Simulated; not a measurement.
# Bands of W₂C along high-symmetry lines

W₂C, trigonal, space group P3̄m1 (No. 164), with a = 3.070 Å and c = 4.678 Å. The bands below were computed with PBE and spin–orbit coupling (a plane-wave cutoff of 420 eV and 12 × 12 × 8 k-points). Dots are the computed points. Zero is the Fermi level.

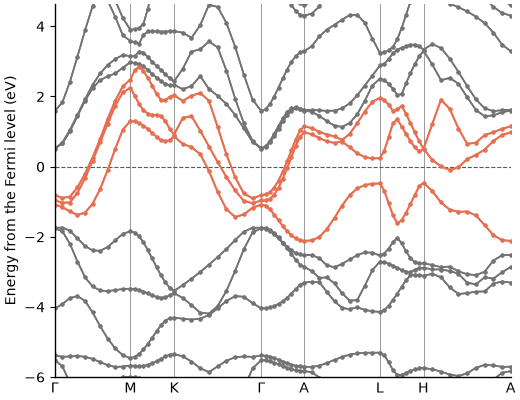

Three bands cross the Fermi level on these lines, each for both spins, so there is no gap. The lowest of them runs from −2.12 eV at A to 1.30 eV at M. Another, higher up, runs from −1.04 eV between Γ and K (about 10 % of the way from Γ) to 2.25 eV at M.

Cost of the run (SCF, bands and DOS, PBE, spin-orbit, W2C, 3 atoms, k-mesh 12×12×8, cutoff 420 eV, dense mesh 24×24×14): 3.7 min of wall time on 2 threads of Arm Neoverse V1, shared host.
